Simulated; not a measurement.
# Bands of WS₂ along high-symmetry lines by PBEsol and r²SCAN

WS₂, hexagonal, space group P6̄m2 (No. 187), a = 3.146 Å and c = 16.953 Å. The same cell and path were run with PBEsol and r²SCAN. Each set has its zero at its own valence-band top.

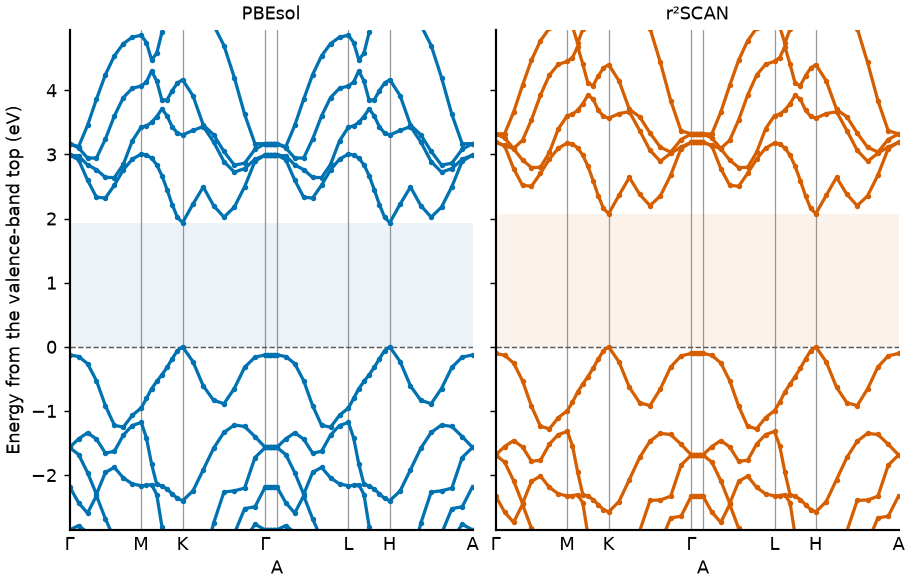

```
functional  gap on the path (eV)  smallest vertical gap (eV)  valence top  conduction bottom
    PBEsol                  1.94                        1.94      K and H            K and H
    r²SCAN                  2.08                        2.08      K and H            K and H
```

r²SCAN gives the widest gap on this path, 2.08 eV, and PBEsol the narrowest, 1.94 eV: 0.14 eV apart. Both band edges stay at the same points. The run leaves out spin–orbit coupling, which for W splits and shifts bands noticeably.

Values given without a source come from calculations.

What the underlying runs cost (WS2, 3 atoms, k-mesh 12×12×2), all on 2 threads of Intel Xeon Platinum 8259CL at 2.50GHz (Skylake/Cascade Lake), shared host:

| run | level | cutoff | dense mesh | wall time |
| --- | --- | --- | --- | --- |
| cell relaxation | PBEsol | 420 eV | – | 21 s |
| SCF, dense-mesh levels and bands, from a saved state | PBEsol | 420 eV | 24×24×4 | 34 s |
| SCF | r2SCAN | 500 eV | – | 16 s |
| SCF, dense-mesh levels and bands, from a saved state | r2SCAN | 500 eV | 18×18×4 | 43 s |
